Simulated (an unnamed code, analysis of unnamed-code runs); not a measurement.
# The interstitial V_i (tetrahedral) in Si (Fd-3m) at charge 0, part 2 of 2

Wanted: the geometry of V_i (tetrahedral) at charge 0 in Si (Fd-3m), and the states that it brings. We take a cell of 64 host atoms with 1 V put in.

unnamed code; plane-wave PAW DFT, PBE; relaxation and single points of a defect supercell.

So far: Set-up; Geometry, PBE.

## (2) Geometry, PBE (continued)

Level of this step: plane-wave PAW DFT, PBE; relaxation of all atoms of a defect supercell (unnamed code).

The steps of the relaxation:

```csv
step,energy less that of the first step (eV),largest force component (eV/Å)
1,0.0000,1.0964
2,-0.9149,0.3531
3,-0.8942,0.7389
4,-1.0090,0.0710
5,-0.9596,0.2874
6,-1.0143,0.0386
7,-1.0102,0.0892
8,-1.0181,0.0253
9,-1.0163,0.0487
10,-1.0195,0.0097
11,-1.0195,0.0066
```

Relaxation steps 3, 5, 7, 9 were tried and not accepted.

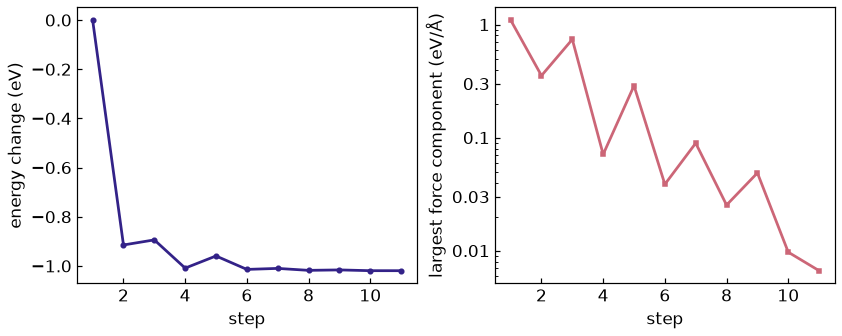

Energy and largest force along the relaxation.

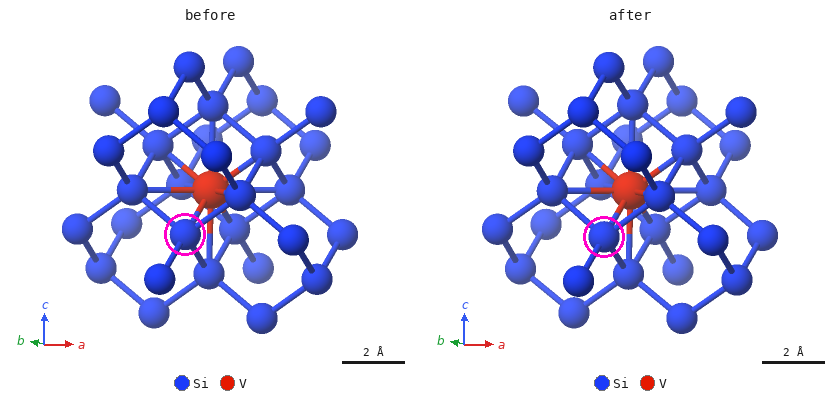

Before and after: the atoms that start within 5 Å of the centre. Si16, which moves most, is ringed if it is among them.

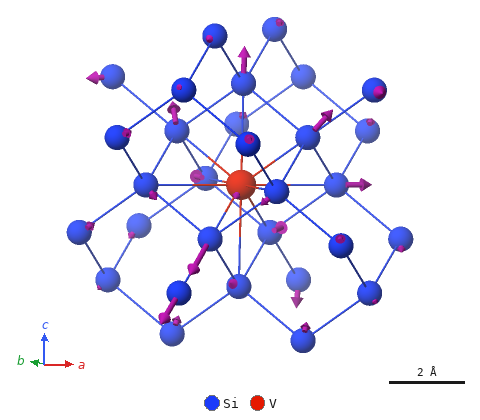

Displacements in the relaxation from the typed sites near the centre, exaggerated, the mean shift taken out; the longest in the cell stands for 0.09 Å.

The atoms that moved most (Å, from the sites as typed, ahead of the random displacement, the mean shift of all atoms taken out):

```csv
atom,dx,dy,dz,length
Si16,-0.053,-0.054,-0.055,0.093
Si12,-0.047,-0.047,-0.046,0.081
Si31,0.007,0.040,0.040,0.057
Si46,0.040,0.007,0.040,0.057
Si61,0.039,0.039,0.007,0.055
Si59,0.053,0.000,0.001,0.053
Si58,0.000,0.053,0.001,0.053
Si49,0.000,0.000,0.053,0.053
```

The largest force component ends at 0.0066 eV/Å, within the tolerance of 0.01 eV/Å. The energy fell by 1.02 eV, counted from the randomly displaced start.

Neighbours of V65 at the end:

```csv
atom,distance (Å)
Si61,2.414
Si46,2.415
Si31,2.415
Si16,2.450
Si27,2.721
Si42,2.721
Si57,2.724
Si49,2.794
Si59,2.796
Si58,2.796
```

## (3) Single point

The relaxed structure is kept and the sampling changed to a 2×2×2 shifted mesh. This run also reports how far each state near the gap is spread, and the spin density at the nuclei.

The sampling is now a 2×2×2 shifted mesh.

q0_M1.point/input.yaml reads:

```yaml
crystal:
  checkpoint: "../q0_M1.relax_smeared.run"
  host: checkpoint
basis:
  ecutwfc: 420
  xc_grid: 2
hamiltonian:
  xc: pbe
kpoints:
  mp_grid: { grid: [2, 2, 2], shift: [0.5, 0.5, 0.5] }
magnetization:
  spin_polarized: true
  initial_magnetization: 1
  spin_locking: { lock_magnetization: hard }
scf:
  occupations: { method: fermi_dirac, width: 0.01 }
  max_iter: 100
output:
  forces: true
  eigenvalues: true
  charged_corrections:
    epsilon: 12.98
    static_epsilon: 12.98
    defect_position: [0.5, 0.5, 0.750332]
  eigenstates: { localisation: true }
  populations: true
  efg: {}
  band_densities: [{ bands: [v1, v1] }, { bands: [c1, c1] }]
  write_density: true
  write_potential: true
  volumetric_format: npy
checkpoint:
  read: "../q0_M1.relax_smeared.run"
  write: "../q0_M1.point.run"
  compress: false
  write_wavefunctions: false
  write_every: 100000
```

The run is started by

```bash
$ dft run input.yaml --threads 4 --pin off --max-ram 8478MiB --backend cpu --events-out ev --progress --plain --runs-dir out
```

Numbers of over 12 decimals in the logs are rounded to 6 here.

The log of the run:

```text
[...]
crystal.checkpoint: the structure is that of <dir>, a `relax` run, at its step 11: its result, under pbe at a charge of 0 e; 65 atoms read, 1 with a starting moment; crystal.structure_sha256 for this input is
[...]
Crystal: 65 atoms, lattice volume = 1309.210 Å³
Basis set: ecut = 420 eV, 25677 PW (Γ), exchange–correlation on 150×150×150 points (8 copies of the dense FFT grid, shifted against one another)
Bands: 200, of which v1, the nominal top of the filled ones, is band 135 counted from 1 (134 counted from 0)
Symmetry: 1 space group operations
[...]
k-points: 4 of 8 (time reversal used)
[...]
Stability of the state it starts from, as read at its close in the collinear treatment: not read negative (Ritz values of 1 − χ₀K, real part plus size of imaginary part, from 0.63 to 0.97, by its mixing steps under no symmetry); [...]
Starting moments: Σ|m| = 1 μB on 1 of 65 sites; this step starts from the density that it was given
[...]
iter 1 solved again at ethr=2.72e-4 eV; its pass at ethr=3.10e-3 eV (dr2=7.31e-1 eV) is discarded
SCF iter   1: F=—  HF=-43602.383888 eV  |F-HF|=—  |Δ(HF+E_count)|=         —  Δρ=3.74e-3 (↑3.74e-3 ↓1.74e-3)  dr2=7.31e-1  dr2_m=2.00e-2  M=1.000 μB ∫|m|=1.173 μB  β_m=0.30  ethr=2.72e-4  ⟨swp⟩=5.0  Hψ=9857  notcnv=0
[...]
spin=Collinear: Resta preconditioning applied to the charge; magnetization (m = ρ↑ − ρ↓) channel mixes plain (no charge-response kernel on spin).
SCF iter   2: F=—  HF=-43602.426879 eV  |F-HF|=—  |Δ(HF+E_count)|=   4.30e-2  Δρ=4.58e-3 (↑3.36e-3 ↓4.58e-3)  dr2=1.67e0  dr2_m=7.01e-3  M=1.000 μB ∫|m|=1.184 μB  β_m=0.18  ethr=2.72e-4  ⟨swp⟩=4.0  Hψ=3788  notcnv=0
[...]
SCF iter  13: F=-43602.351085 eV  HF=-43602.351085 eV  |F-HF|=1.98e-9  |Δ(HF+E_count)|=   1.51e-9  Δρ=2.29e-7 (↑2.29e-7 ↓2.07e-7)  dr2=2.79e-9  dr2_m=3.94e-10  M=1.000 μB ∫|m|=1.326 μB  ethr=1.09e-11  ⟨swp⟩=7.0  Hψ=6814  notcnv=0
SCF 1 converged in 13 iterations: F = -43602.351085 eV  dr2 = 2.79e-9
[...]
SCF converged after 13 iterations
[...]
Magnetization: 1.0000 μB (135.0000 up, 134.0000 down)
Absolute magnetization: 1.3294 μB (∫|ρ↑−ρ↓|, with the PAW one-centre terms)
[...]
Per-site moments (μB) at R_I (Å): [(0.00020514, 0.976938), (0.00213567, 0.976940), (0.00213854, 0.976966), [... 62 left out ...]
Free energy (F): -43602.351085 eV
[...]
Internal energy: -43602.350157 eV  (E = F + TS)
E sigma→0 (E₀):  -43602.350621 eV
Entropy (-TS):   -0.000928 eV (-0.014 meV/atom)
Fermi energy:    6.656211 (↑ 6.741805, ↓ 6.656211) eV
[...]
--- Forces (eV/Å), atoms counted from 1 ---
  atom   1  Si     0.03363061     0.03125715    -0.04709776
  atom   2  Si     0.04522119     0.07618644     0.04273710
  [... 13 atoms left out ...]
  atom  16  Si    -0.22112765    -0.22038828    -0.22318316
  [... 10 atoms left out ...]
  atom  27  Si     0.11472784     0.01340809     0.01423363
  [... 3 atoms left out ...]
  atom  31  Si    -0.08691905     0.02451925     0.02858705
  [... 10 atoms left out ...]
  atom  42  Si     0.01300240     0.11464531     0.01351842
  [... 3 atoms left out ...]
  atom  46  Si     0.02449451    -0.08607094     0.02864898
  [... 2 atoms left out ...]
  atom  49  Si     0.00147519     0.00183170    -0.06462157
  [... 7 atoms left out ...]
  atom  57  Si     0.01274196     0.01277601     0.11531796
  atom  58  Si     0.00225578    -0.06451245     0.00142051
  [... 2 atoms left out ...]
  atom  61  Si     0.02437925     0.02564639    -0.08581167
  [... 3 atoms left out ...]
  atom  65  V      0.12166253     0.12244680     0.11625262
  max |Σ_I F_I| component: 3.27e-6 eV/Å
--- PAW observables at the nuclei: V_zz in 10²¹ V/m², potentials from the cell's mean, atoms counted from 1 ---
  [... 30 lines on atoms farther from the defect left out ...]
  atom  16  Si V_zz =    -3.481381   η = 0.0056   by run symmetry: allowed
            electrostatic potential = -1358.129841 V   contact ρ = 12810.745059 e/Å³   contact ρ_s (e/Å³): all electrons -0.133510, valence -0.131168
  [... 20 lines on atoms farther from the defect left out ...]
  atom  27  Si V_zz =    -0.457428   η = 0.7268   by run symmetry: allowed
[...]
atom  31  Si V_zz =    -4.165986   η = 0.2258   by run symmetry: allowed
[...]
atom  42  Si V_zz =    -0.458218   η = 0.7317   by run symmetry: allowed
[...]
atom  46  Si V_zz =    -4.168004   η = 0.2247   by run symmetry: allowed
[...]
atom  49  Si V_zz =    +1.296753   η = 0.4325   by run symmetry: allowed
[...]
atom  57  Si V_zz =    -0.449553   η = 0.9141   by run symmetry: allowed
[...]
atom  58  Si V_zz =    +1.304455   η = 0.4326   by run symmetry: allowed
[...]
atom  61  Si V_zz =    -4.174496   η = 0.2184   by run symmetry: allowed
[...]
atom  65  V  V_zz =    +1.505555   η = 0.0530   by run symmetry: allowed
[...]
--- Band table (eV; the first three rows and the last of 8) ---
[...]
[... further k-points left out ...]
--- Löwdin populations: 65 sites ---
  site symbol       q [e]    m [muB]
     0     Si      3.9635    -0.0001
     1     Si      3.9625     0.0041
  [... 13 atoms left out ...]
    15     Si      3.9137    -0.0232
  [... 10 atoms left out ...]
    26     Si      4.0179     0.0653
  [... 3 atoms left out ...]
    30     Si      3.9210    -0.0070
  [... 10 atoms left out ...]
    41     Si      4.0179     0.0652
  [... 3 atoms left out ...]
    45     Si      3.9210    -0.0070
  [... 2 atoms left out ...]
    48     Si      4.0422    -0.0000
  [... 7 atoms left out ...]
    56     Si      4.0187     0.0626
    57     Si      4.0422    -0.0001
  [... 2 atoms left out ...]
    60     Si      3.9215    -0.0068
  [... 3 atoms left out ...]
    64      V     12.5614     0.7602
  spilling = 0.010022 (of n_electrons = 269.000000)
--- Band densities, each state counted as filled ---
  window                                       electrons  max residual (eV)  cut levels
  bands: [v1, v1]                    1.000000 + 1.000000             3.4e-4           0
  bands: [c1, c1]                    1.000000 + 1.000000             4.5e-4           1
```

Elapsed: 4.5 min, on 4 threads of Arm Neoverse V2, shared host; peak memory 5.2 GiB.

In the SCF lines HF is the Harris–Foulkes energy and dr2 the Hartree energy of the density residual, in eV; the loop may stop once dr2 is under the threshold and the program's other checks hold. Hψ counts applications of the Hamiltonian.

Under PBE at a 2×2×2 shifted mesh the largest force component on this structure is 0.22 eV/Å, so it isn't at rest in these settings.

From eigenstates.tsv, first k-point; energies on the run's zero. The participation number counts the atoms that a state is spread over, of 65; bands count from 0.

```csv
spin,band,energy (eV),occupation,participation,largest share on,share
down,128,5.308,1.00,49.8,Si56,0.04
down,129,5.424,1.00,55.0,Si32,0.02
down,130,5.799,1.00,59.0,V65,0.04
down,131,5.799,1.00,59.0,V65,0.04
down,132,6.612,0.99,9.7,V65,0.30
down,133,6.614,0.98,9.7,V65,0.30
down,134,6.689,0.04,9.3,V65,0.30
down,135,7.090,0.00,24.8,V65,0.16
down,136,7.092,0.00,24.9,V65,0.16
down,137,7.260,0.00,43.9,V65,0.10
down,138,7.518,0.00,19.6,V65,0.20
up,129,5.422,1.00,55.0,Si8,0.02
up,130,5.773,1.00,53.4,V65,0.06
up,131,5.773,1.00,53.4,V65,0.06
up,132,6.151,1.00,5.0,V65,0.43
up,133,6.462,1.00,8.5,V65,0.32
up,134,6.463,1.00,8.5,V65,0.32
up,135,7.026,0.00,17.7,V65,0.20
up,136,7.027,0.00,17.7,V65,0.20
up,137,7.176,0.00,55.2,V65,0.06
up,138,7.421,0.00,18.3,V65,0.21
up,139,7.422,0.00,18.2,V65,0.21
```

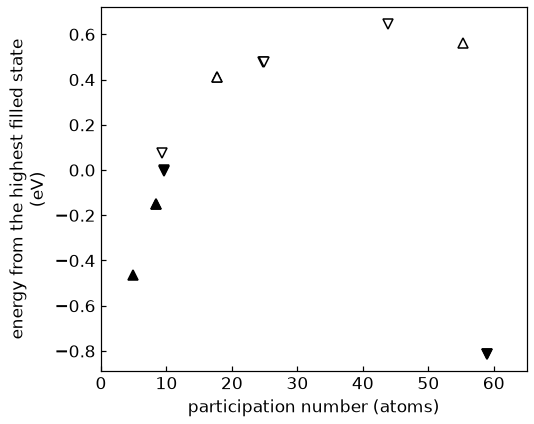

States next to the filling edge at the first k-point: energy against spread. Filled marks are occupied, open marks empty; triangles up and down are the spins.

Under PBE at the first k-point of a 2×2×2 shifted mesh, the highest filled state is spin down, spread over 10 of 65 atoms, and the lowest empty one, 0.07 eV above it, is spin down, spread over 9 of 65 atoms.

Valence electrons by atom (Löwdin), nearest atoms first, with the excess over far atoms of the same element, which can also hold differences between inequivalent host sites (the log counts sites from 0):

```csv
atom,distance from the centre (Å),electrons,excess
V65,0.02,12.561,-
Si31,2.40,3.921,-0.043
Si46,2.40,3.921,-0.043
Si61,2.42,3.922,-0.042
Si16,2.46,3.914,-0.050
Si27,2.72,4.018,0.054
Si42,2.72,4.018,0.054
Si57,2.74,4.019,0.055
```

The largest moments in the atoms' spheres: V65 0.59, Si27 0.02, Si42 0.02, Si57 0.02, Si12 0.02, Si64 0.00 μB.

Contact couplings A = (2/3) μ0 ge μB gN μN ρs / (2S h), for each element's most abundant magnetic isotope:

```csv
atom,isotope,distance from the centre (Å),contact spin density (e/Å³),A (MHz)
V65,51V,0.02,-0.379,-66.1
Si12,29Si,4.82,0.313,-41.2
Si61,29Si,2.42,-0.163,21.5
Si46,29Si,2.40,-0.161,21.2
Si31,29Si,2.40,-0.161,21.2
Si16,29Si,2.46,-0.134,17.6
Si40,29Si,5.93,0.0904,-11.9
Si24,29Si,5.93,0.0904,-11.9
Si64,29Si,5.95,0.0904,-11.9
Si48,29Si,4.55,0.0669,-8.8
```

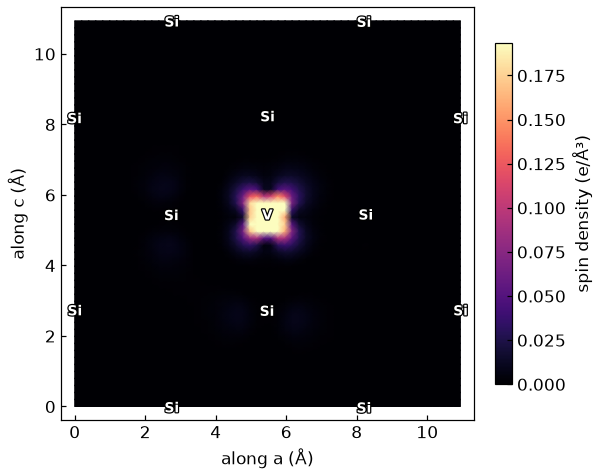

Spin density in the ac plane at fractional y = 0.500, through the centre, with atoms of Si and V within 0.45 Å of it.

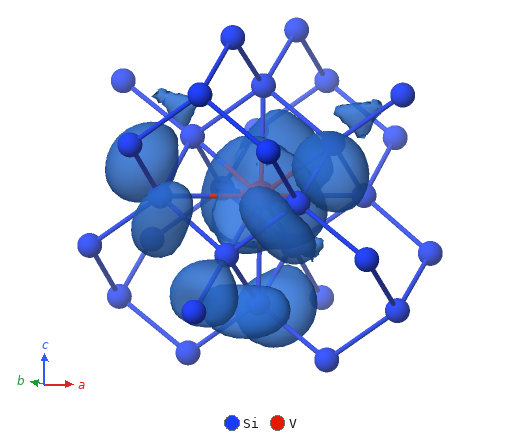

Surface of spin density = 0.0034 e/Å³, which holds about 70 % of the integral of its size. Atoms within 5.5 Å of the centre are drawn.

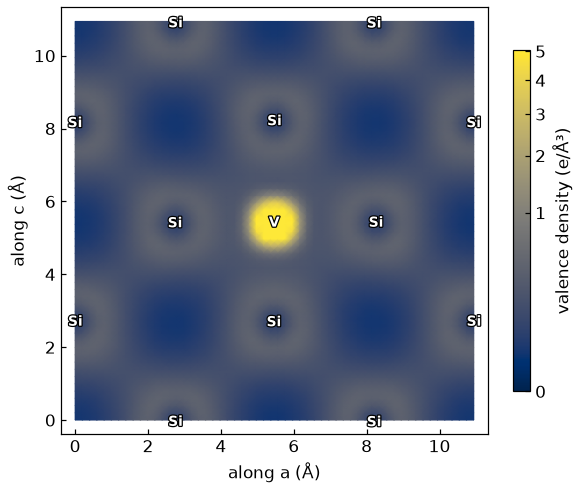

Valence density in the ac plane at fractional y = 0.500, through the centre, with atoms of Si and V within 0.45 Å of it. It is the smooth field of the valence electrons, not physical close to the nuclei. The colour scale is stretched toward low values.

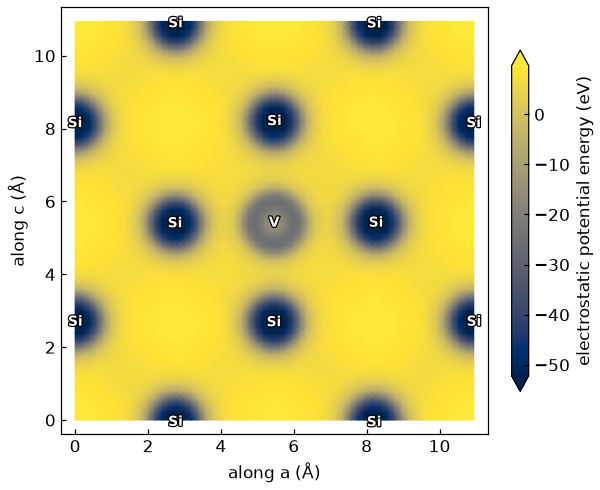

Electrostatic potential energy in the ac plane at fractional y = 0.500, through the centre, with atoms of Si and V within 0.45 Å of it. With pseudopotentials it is smooth inside the atoms' cores, unlike the true potential.

## (4) What came out

```
charge                                                                 : 0
total moment                                                           : 1.00 μB, locked in the input
energy gained in the first finished relaxation of this state as set up : 1.02 eV, from the start as set up
largest displacement from the places given at the start                : 0.09 Å
neighbours of V65                                                      : Si 2.41, Si 2.41, Si 2.41, Si 2.45, Si 2.72, Si 2.72, Si 2.72 Å
highest filled state at the first k-point                              : spin down, spread over 10 of 65 atoms
lowest empty state at the first k-point                                : 0.07 eV above it, spin down, spread over 9 of 65 atoms
largest moment in an atom's sphere                                     : 0.59 μB on V65
```

What this shows: At charge 0 the cell relaxes by 1.02 eV from its start (a figure that depends in part on that start) in its first finished relaxation; after the last one (PBE) atoms stand up to 0.09 Å from the places given at the start; at the first k-point the highest filled state is spread over 10 of 65 atoms and the lowest empty one lies 0.07 eV above it. place-levels (PBE) holds charge 0 at 1 μB, and puts (+1/0) at 0.12 eV above the valence top, with a gap of 0.61 eV. The energy fell by 1.020 eV from the randomly displaced start; against the sites as typed, Si16 ends farthest off, by 0.09 Å, once the mean shift is taken out. Keep in mind: PBE makes the gap too small and tends to spread out bound carriers; force components of up to 0.22 eV/Å remain in a run at the final settings.

[Logs are printed without paths, hosts, clocks, repeated set-up lines and the standing remarks that a program may print on its own settings, such as how far it seeks lower states.]

[Hosts, paths, dates, database ids (printed as entryN), source tags and the programs' standing remarks are cut or masked in the printed files.]

[A defect's name tells the site on which it was built; relaxed atoms can leave that site.]

[For some hosts the program warned that the k-mesh of the response run may be too coarse for force constants and the static dielectric constant; such warnings are not shown here.]
